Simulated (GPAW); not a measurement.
# Electron bands of CsPbBr₃

CsPbBr₃, cubic, space group Pm3̄m (No. 221), a = 5.949 Å. The bands below were computed with LDA in GPAW (a plane-wave cutoff of 450 eV). Dots are the computed points. Zero is the top of the valence band.

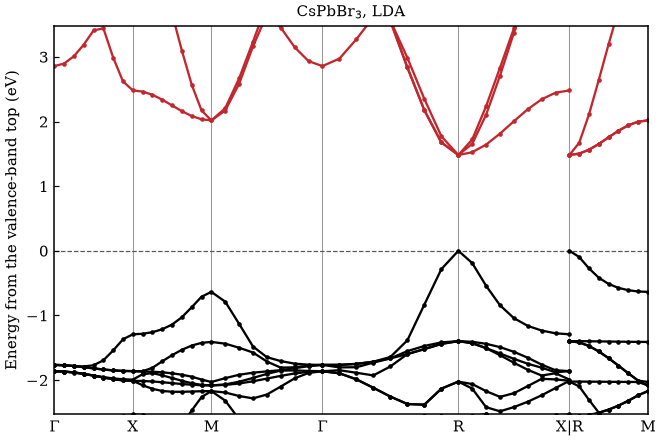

**Where on the path is the highest filled state?** At R.

**Where does the lowest empty state lie?** At R.

**Is the gap on this path direct, and how large is it?** Direct, 1.48 eV.

Gaps from LDA tend to fall short of measured ones, often by a third or more. The run leaves out spin–orbit coupling, which for Pb splits and shifts bands noticeably.

Wall times in the study that this comes from, which may hold more runs than are used here (GPAW, LDA, CsPbBr3, 5 atoms, cutoff 450 eV), all on 4 MPI ranks of AMD EPYC 9R14 (Zen 4), shared host:

| run | k-mesh | wall time |
| --- | --- | --- |
| SCF | 4×4×4 | 7.9 s |
| bands | – | 19 s |

Each time is that of one step. Some steps read the files of earlier runs, which need not all be listed here.
